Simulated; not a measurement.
# Mg_Al-H (0) in a 96-atom cell of AlN (P6_3mc)

How does the lattice of AlN (P6_3mc) respond to Mg_Al-H at charge 0, and which states lie at the filling edge? The model is a cell of 96 host atoms with 1 Mg put on a site of the host and 1 H added.

Calculated with an electronic-structure code; plane-wave PAW DFT, LDA; relaxation and single points of a defect supercell.

## 1. The starting structure

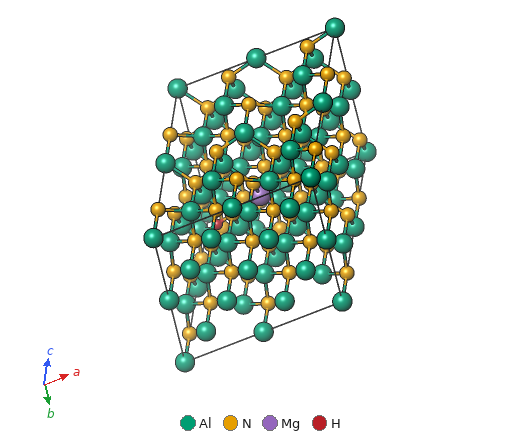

The cell as given, from a free direction (aluminium teal, nitrogen orange, magnesium purple, hydrogen red). Some periodic images of atoms are drawn too.

The cell holds 97 atoms: 47 Al, 48 N, 1 Mg and 1 H. Cell: a = 10.700 Å, b = 10.700 Å, c = 9.887 Å, α = 90.0°, β = 90.0°, γ = 120.0°. It derives from AlN (space group P6_3mc). Nearest the centre at fractional (0.667, 0.667, 0.500): Mg77 at 0.00 Å, N82 at 1.88 Å, N84 at 1.88 Å, N83 at 1.88 Å, N92 at 1.89 Å, H97 at 2.90 Å, Al73 at 3.05 Å, Al75 at 3.05 Å.

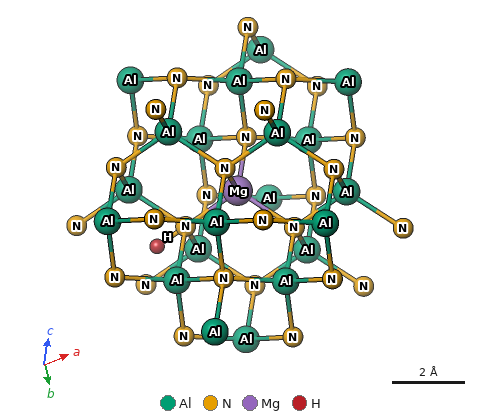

The atoms within 5 Å of the centre.

Known beforehand: the electronic dielectric constant, (4.45, 4.45, 4.68), and the static one, (7.99, 7.99, 9.48), computed on the host (DFPT, PBEsol, on the LDA cell), and a cell off the functional's own equilibrium shifts the ionic part.

The cell's shortest repeat is 9.9 Å.

## 2. Geometry, LDA

Random displacements of about 0.05 Å break the site symmetry at the start, so that the relaxation can reach a distorted minimum if there is one. Forces are taken at the zone centre alone.

q0.relax_smeared/input.yaml

```yaml
crystal:
  lattice:
    - [4.63311296, 2.67492902, 0.0]
    - [-4.63311296, 2.67492902, 0.0]
    - [0.0, 0.0, 4.94343938]
  atoms:
    - { symbol: Al, position: [0.0, 0.33333333, 0.50002017] }
    - { symbol: Al, position: [0.33333333, 0.0, 0.50002017] }
    - { symbol: Al, position: [0.66666667, 0.66666667, 0.50002017] }
    - { symbol: Al, position: [0.0, 0.66666667, 1.00001607] }
    - { symbol: Al, position: [0.33333333, 0.33333333, 1.00001607] }
    - { symbol: Al, position: [0.66666667, 0.0, 1.00001607] }
    - { symbol: "N", position: [0.0, 0.66666667, 0.38197223] }
    - { symbol: "N", position: [0.33333333, 0.33333333, 0.38197223] }
    - { symbol: "N", position: [0.66666667, 0.0, 0.38197223] }
    - { symbol: "N", position: [0.0, 0.33333333, 0.88197153] }
    - { symbol: "N", position: [0.33333333, 0.0, 0.88197153] }
    - { symbol: "N", position: [0.66666667, 0.66666667, 0.88197153] }
  supercell: [2, 2, 2]
  defects:
    - { substitution: { at: 76, symbol: Mg } }
    - { interstitial: { symbol: H, position: [0.409243, 0.666666, 0.407372] } }
basis:
  ecutwfc: 420
  xc_grid: 2
hamiltonian:
  xc: lda
kpoints:
  mp_grid: { grid: [1, 1, 1] }
scf:
  occupations: { method: fermi_dirac, width: 0.01 }
  max_iter: 100
output:
  forces: true
  charged_corrections:
    epsilon: [4.45, 4.45, 4.68]
    static_epsilon: [7.99, 7.99, 9.48]
    defect_position: [0.666667, 0.666667, 0.500008]
relax:
  f_tol: 0.01
  max_steps: 80
  random_displacement: { amplitude: 0.05, seed: 6988 }
checkpoint:
  write: "../q0.relax_smeared.run"
  compress: false
  write_wavefunctions: true
  write_every: 100000
```

Launch:

```bash
> dft run input.yaml --threads 4 --pin off --max-ram 9420MiB --backend cpu --events-out ev --progress --plain --runs-dir out
```

Numbers of over 12 decimals in the logs are rounded to 6 here.

Log:

```text
[... repeated set-up lines and file paths are left out, and long positions are rounded to six places ...]
Engine: dft, aarch64-unknown-linux-gnu
Pseudopotentials: kind: paw
Pseudopotential: Al, paw, valence charge 3, recommended cutoff 420 eV (normal), Al.paw
Pseudopotential: N, paw, valence charge 5, recommended cutoff 420 eV (normal), N.paw
Pseudopotential: Mg, paw, valence charge 10, recommended cutoff 420 eV (normal), Mg.paw
Pseudopotential: H, paw, valence charge 1, recommended cutoff 420 eV (normal), H.paw
Functional definition: SPW92
  exchange = slater_x
  correlation = pw_c
Crystal: 97 atoms, lattice volume = 980.244 Å³
Basis set: ecut = 420 eV, 19239 PW (Γ), exchange–correlation on 144×144×144 points (8 copies of the dense FFT grid, shifted against one another)
Bands: 293, of which v1, the nominal top of the filled ones, is band 196 counted from 1 (195 counted from 0)
Symmetry: 1 space group operations
k-points: 1
Non-local potential: Al, projectors of the file, l = 0: 2, l = 1: 2, l = 2: 1
Non-local potential: N, projectors of the file, l = 0: 2, l = 1: 2, l = 2: 1
Non-local potential: Mg, projectors of the file, l = 0: 3, l = 1: 2, l = 2: 1
Non-local potential: H, projectors of the file, l = 0: 2, l = 1: 1
PAW form: soft (Blöchl's): semilocal exchange-correlation on the pseudo side does not see the compensation charge
PAW frozen core: Al, regenerated for the run's functional, and the local potential with it (the file was generated under x = pbe(κ = 0.804, μ = 0.219515), c = pbe(β = 0.066725))
PAW frozen core: N, regenerated for the run's functional, and the local potential with it (the file was generated under x = pbe(κ = 0.804, μ = 0.219515), c = pbe(β = 0.066725))
PAW frozen core: Mg, regenerated for the run's functional, and the local potential with it (the file was generated under x = pbe(κ = 0.804, μ = 0.219515), c = pbe(β = 0.066725))
PAW one-centre angular grid: Al, 110 points (default); XC on 64 Gauss nodes
PAW one-centre angular grid: N, 110 points (default); XC on 64 Gauss nodes
PAW one-centre angular grid: Mg, 110 points (default); XC on 64 Gauss nodes
PAW one-centre angular grid: H, 110 points (default); XC on 64 Gauss nodes
Initial density: superposition of atomic densities (neutral atoms: chi_scale 0, normalization atom), corrected by the library's trained network
Initial wavefunctions: pseudopotential atomic-orbital guess
Functional: x = slater, c = lda
SCF iter   1: F=—  HF=-44111.217733 eV  |F-HF|=—  |Δ(HF+E_count)|=         —  Δρ=9.19e-3  dr2=9.78e-1  ethr=1.77e-3  ⟨swp⟩=6.0  Hψ=1333  notcnv=0  defer=44
preconditioner: auto → Resta (q_TF=auto, 2.342 Å⁻¹)  ε∞=4.2  [insulator: Δε(μ)=4.036 eV  Ē_g=13.072 eV  σ=0.010 eV  W_gap=1.00  n_scr=210 (ndim 8)  ℏωp=23.2 eV  f_vac=0.000  D(μ)=0.00/eV (n_scr^D=0)  ε∞_Penn≈4.2]
SCF iter   2: F=—  HF=-44110.916099 eV  |F-HF|=—  |Δ(HF+E_count)|=   3.02e-1  Δρ=3.21e-3  dr2=7.51e-2  ethr=2.50e-4  ⟨swp⟩=3.0  Hψ=542  notcnv=0  defer=88
SCF iter   3: F=—  HF=-44110.891305 eV  |F-HF|=—  |Δ(HF+E_count)|=   2.48e-2  Δρ=1.35e-3  dr2=1.39e-2  ethr=1.92e-5  ⟨swp⟩=3.0  Hψ=407  notcnv=0  defer=88
SCF iter   4: F=—  HF=-44110.885666 eV  |F-HF|=—  |Δ(HF+E_count)|=   5.64e-3  Δρ=1.99e-4  dr2=3.32e-4  ethr=3.56e-6  ⟨swp⟩=2.0  Hψ=406  notcnv=0  defer=88
SCF iter   5: F=—  HF=-44110.886652 eV  |F-HF|=—  |Δ(HF+E_count)|=   9.86e-4  Δρ=1.04e-4  dr2=9.87e-5  ethr=8.46e-8  ⟨swp⟩=2.0  Hψ=489  notcnv=0  defer=88
SCF iter   6: F=—  HF=-44110.886627 eV  |F-HF|=—  |Δ(HF+E_count)|=   2.49e-5  Δρ=2.08e-5  dr2=3.59e-6  ethr=2.52e-8  ⟨swp⟩=2.0  Hψ=397  notcnv=0  defer=88
SCF iter   7: F=-44110.886626 eV  HF=-44110.886626 eV  |F-HF|=2.42e-7  |Δ(HF+E_count)|=   7.28e-7  Δρ=5.89e-6  dr2=3.74e-7  ethr=6.38e-10  ⟨swp⟩=4.0  Hψ=804  notcnv=0
SCF 1 converged in 7 iterations: F = -44110.886626 eV  dr2 = 3.74e-7
  greatest PAW one-centre occupation: 1.002 electrons in one spin orbital (limit 2), on the Mg atom at site 76 (counted from 0), in its partial waves of l = 1
relax step   1: F+E_penalty+E_count = -44110.88662600 eV  Δ(F+E_penalty+E_count) = +0.000e0 eV  max|allowed force component| = 3.291e0 eV/Å  Δτ_max = 0.0000 Å  (7 SCF iters, dr2 threshold 2.50e-6 eV, accepted)
[... the SCF cycles and remarks between the steps are left out from here to the last step ...]
relax step   2: F+E_penalty+E_count = -44113.66634815 eV  Δ(F+E_penalty+E_count) = -2.780e0 eV  max|allowed force component| = 1.522e0 eV/Å  Δτ_max = 0.1288 Å  (6 SCF iters, dr2 threshold 1.00e-4 eV, accepted)
relax step   3: F+E_penalty+E_count = -44114.31198039 eV  Δ(F+E_penalty+E_count) = -6.456e-1 eV  max|allowed force component| = 6.589e0 eV/Å  Δτ_max = 0.1662 Å  (6 SCF iters, dr2 threshold 1.00e-4 eV, accepted)
relax step   4: F+E_penalty+E_count = -44114.78834082 eV  Δ(F+E_penalty+E_count) = -4.764e-1 eV  max|allowed force component| = 6.581e-1 eV/Å  Δτ_max = 0.1064 Å  (5 SCF iters, dr2 threshold 1.00e-4 eV, accepted)
relax step   5: F+E_penalty+E_count = -44114.79897754 eV  Δ(F+E_penalty+E_count) = -1.064e-2 eV  max|allowed force component| = 1.024e-1 eV/Å  Δτ_max = 0.0745 Å  (5 SCF iters, dr2 threshold 2.71e-5 eV, accepted)
relax step   6: F+E_penalty+E_count = -44114.80275040 eV  Δ(F+E_penalty+E_count) = -3.773e-3 eV  max|allowed force component| = 2.332e-2 eV/Å  Δτ_max = 0.0280 Å  (5 SCF iters, dr2 threshold 6.55e-7 eV, accepted)
SCF iter   1: F=—  HF=-44114.801866 eV  |F-HF|=—  |Δ(HF+E_count)|=         —  Δρ=1.08e-4  dr2=1.26e-4  ethr=1.61e-7  ⟨swp⟩=4.0  Hψ=677  notcnv=0  defer=88
SCF iter   2: F=—  HF=-44114.801850 eV  |F-HF|=—  |Δ(HF+E_count)|=   1.62e-5  Δρ=5.39e-5  dr2=2.86e-5  ethr=3.21e-8  ⟨swp⟩=2.0  Hψ=338  notcnv=0  defer=88
SCF iter   3: F=—  HF=-44114.802896 eV  |F-HF|=—  |Δ(HF+E_count)|=   1.05e-3  Δρ=1.76e-5  dr2=2.83e-6  ethr=7.29e-9  ⟨swp⟩=2.0  Hψ=400  notcnv=0  defer=88
SCF iter   4: F=—  HF=-44114.802895 eV  |F-HF|=—  |Δ(HF+E_count)|=   6.70e-7  Δρ=4.34e-6  dr2=1.64e-7  ethr=7.21e-10  ⟨swp⟩=2.0  Hψ=397  notcnv=0  defer=88
SCF iter   5: F=-44114.802895 eV  HF=-44114.802895 eV  |F-HF|=1.03e-8  |Δ(HF+E_count)|=   3.10e-8  Δρ=1.14e-6  dr2=1.37e-8  ethr=2.55e-11  ⟨swp⟩=4.0  Hψ=807  notcnv=0
SCF 7 converged in 5 iterations: F = -44114.802895 eV  dr2 = 1.37e-8
relax step   7: F+E_penalty+E_count = -44114.80289490 eV  Δ(F+E_penalty+E_count) = -1.445e-4 eV  max|allowed force component| = 6.212e-3 eV/Å  Δτ_max = 0.0023 Å  (5 SCF iters, accepted)
NSCF: frozen V_eff on 1 k-points
the band table was solved once a step of the walk had ended and its energy, with any forces and stress, was formed, with the checks that follow a solve (1374 applications of the Hamiltonian). They found nothing against the state; [...]
SCF converged after 5 iterations
Free energy (F): -44114.802895 eV
Harris-Foulkes:  -44114.802895 eV  (|F-HF|=1.03e-8)
Internal energy: -44114.802895 eV  (E = F + TS)
E sigma→0 (E₀):  -44114.802895 eV
Fermi energy:    9.365293 eV
--- Per-component energies (eV) ---
  E_band       = 393.132446
  E_kinetic    = 7746.830644
  E_local      = -12521.455542  (includes V_loc(G=0)·N_el)
  E_nonlocal   = 2855.353630
  E_hartree    = 4364.289835
  E_xc         = -4841.600497
  E_vxc        = -5202.404924  (∫ρ·V_xc dr)
  E_paw        = -26810.221389  (= ΣΔE_a)
  E_vpaw       = -1213.776325  (= ΣTr[D̂ρ^β])
  E_aug_tail   = 0.003163  (compensation charges beyond the density's cutoff)
  E_ewald      = -14914.614009
  E_core_change = 6.611270  (= ΣΔE_core)
  E_smearing   = -0.000000  (= −TS)
  E_closure    = -0.000000  (closes the sum)
  Σ components = -44114.802895   (vs F -44114.802895, Δ=0.00e0)
--- Forces (eV/Å), atoms counted from 1 ---
  atom   1  Al     0.00015911     0.00029027     0.00002446
  atom   2  Al    -0.00004900     0.00023609     0.00006769
  [... 70 atoms left out ...]
  atom  73  Al     0.00137510     0.00079050     0.00189393
  atom  74  Al     0.00020737    -0.00001966    -0.00010819
  atom  75  Al     0.00018520    -0.00000973     0.00025363
  [... 1 atom left out ...]
  atom  77  Mg    -0.00621191    -0.00334730    -0.00417599
  [... 4 atoms left out ...]
  atom  82  N      0.00184935     0.00141791     0.00075021
  atom  83  N      0.00034667     0.00044789     0.00016145
  atom  84  N      0.00027041     0.00007881     0.00009192
  atom  85  Al    -0.00011367     0.00006523    -0.00038700
  [... 6 atoms left out ...]
  atom  92  N      0.00035945     0.00032604     0.00108622
  [... 4 atoms left out ...]
  atom  97  H      0.00090049     0.00009878     0.00099067
  max |Σ_I F_I| component: 1.52e-5 eV/Å
--- Band table (eV) ---
  k-point 0: bands = ["-64.6731", "-32.1551", "-32.0972", "-32.0867", [... 285 left out ...] "17.5559", "17.7848", "17.8065", "17.8889"]
--- Relaxed structure (7 steps of the walk, 7 accepted, 0 SCFs on fresh bases) ---
  F+E_penalty+E_count = -44114.80289490 eV   max|allowed force component| = 6.212e-3 eV/Å
  atoms:
    - { symbol: Al, position: [0.000336, 0.166999, 0.250191] }
    - { symbol: Al, position: [0.166800, -5.0095554907439444e-5, 0.249999] }
    [... 70 atoms left out ...]
    - { symbol: Al, position: [0.502301, 0.666999, 0.235503] }
    - { symbol: Al, position: [0.667350, 0.498043, 0.249878] }
    - { symbol: Al, position: [0.836309, 0.835958, 0.249876] }
    [... 1 atom left out ...]
    - { symbol: Mg, position: [0.664798, 0.666998, 0.496546] }
    [... 4 atoms left out ...]
    - { symbol: N, position: [0.476595, 0.666999, 0.431135] }
    - { symbol: N, position: [0.665032, 0.489477, 0.436623] }
    - { symbol: N, position: [0.842556, 0.844520, 0.436623] }
    - { symbol: Al, position: [0.500445, 0.666999, 0.754342] }
    [... 6 atoms left out ...]
    - { symbol: N, position: [0.664346, 0.666999, 0.701260] }
    [... 4 atoms left out ...]
    - { symbol: H, position: [0.382949, 0.667021, 0.400537] }
```

The job ended after 48 s (4 threads of Arm Neoverse V1, shared host; peak memory 1.1 GiB).

The steps of the relaxation:

```csv
step,energy less that of the first step (eV),largest force component (eV/Å)
1,0.0000,3.2914
2,-2.7797,1.5217
3,-3.4254,6.5890
4,-3.9017,0.6581
5,-3.9124,0.1024
6,-3.9161,0.0233
7,-3.9163,0.0062
```

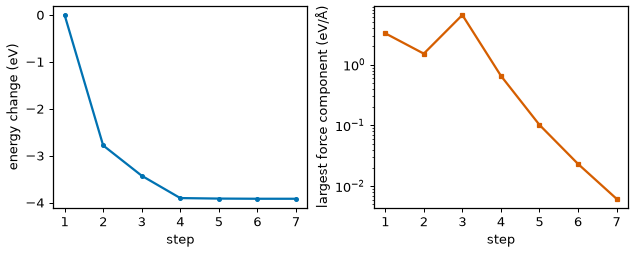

Energy and largest force along the relaxation.

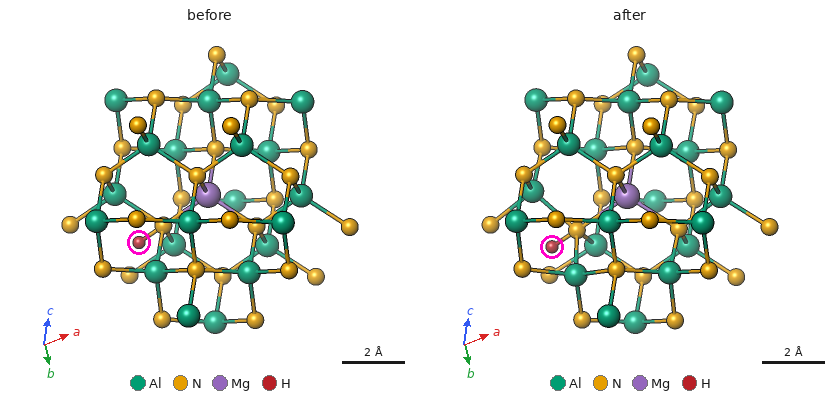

Before and after: the atoms that start within 5 Å of the centre. H97, which moves most, is ringed if it is among them.

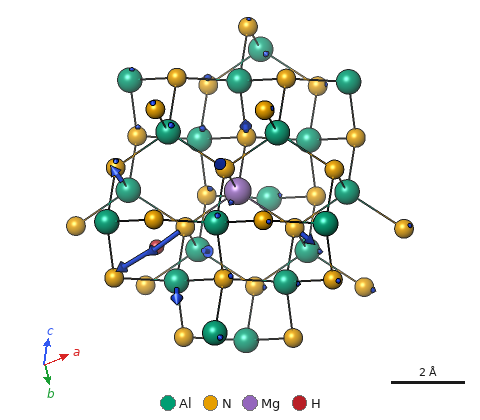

Displacements in the relaxation from the typed sites near the centre, exaggerated, the mean shift taken out; the longest in the cell stands for 0.29 Å.

The atoms that moved most (Å, from the sites as typed, ahead of the random displacement, the mean shift of all atoms taken out):

```csv
atom,dx,dy,dz,length
H97,-0.242,-0.140,-0.066,0.287
N82,-0.215,-0.124,-0.096,0.267
Al73,0.023,0.013,-0.142,0.144
Al76,-0.071,0.086,0.064,0.129
Al30,0.039,-0.105,0.064,0.129
N83,0.087,-0.066,-0.041,0.117
N84,-0.014,0.108,-0.041,0.117
N92,-0.020,-0.012,0.103,0.106
```

The largest force component ends at 0.0062 eV/Å, within the tolerance of 0.01 eV/Å. The energy fell by 3.92 eV, counted from the randomly displaced start.

The atoms nearest to the centre after the run:

```csv
atom,distance (Å)
Mg77,0.041
N83,1.989
N92,1.990
N84,1.994
N82,2.146
Al86,3.039
Al87,3.042
N80,3.058
Al74,3.063
Al75,3.067
Al78,3.078
Al85,3.081
Al28,3.081
Al52,3.106
Al54,3.113
```

Neighbours of the added atoms: H97: N82 1.05, Al76 1.99, Al30 1.99 Å.

(Part 1 of 2 ends here.)

[Logs are printed without paths, hosts, clocks, repeated set-up lines and the standing remarks that a program may print on its own settings, such as how far it seeks lower states.]

[Hosts, paths, dates, database ids (printed as entryN), source tags and the programs' standing remarks are cut or masked in the printed files.]

[A defect's name tells the site on which it was built; relaxed atoms can leave that site.]

[For some hosts the program warned that the k-mesh of the response run may be too coarse for force constants and the static dielectric constant; such warnings are not shown here.]
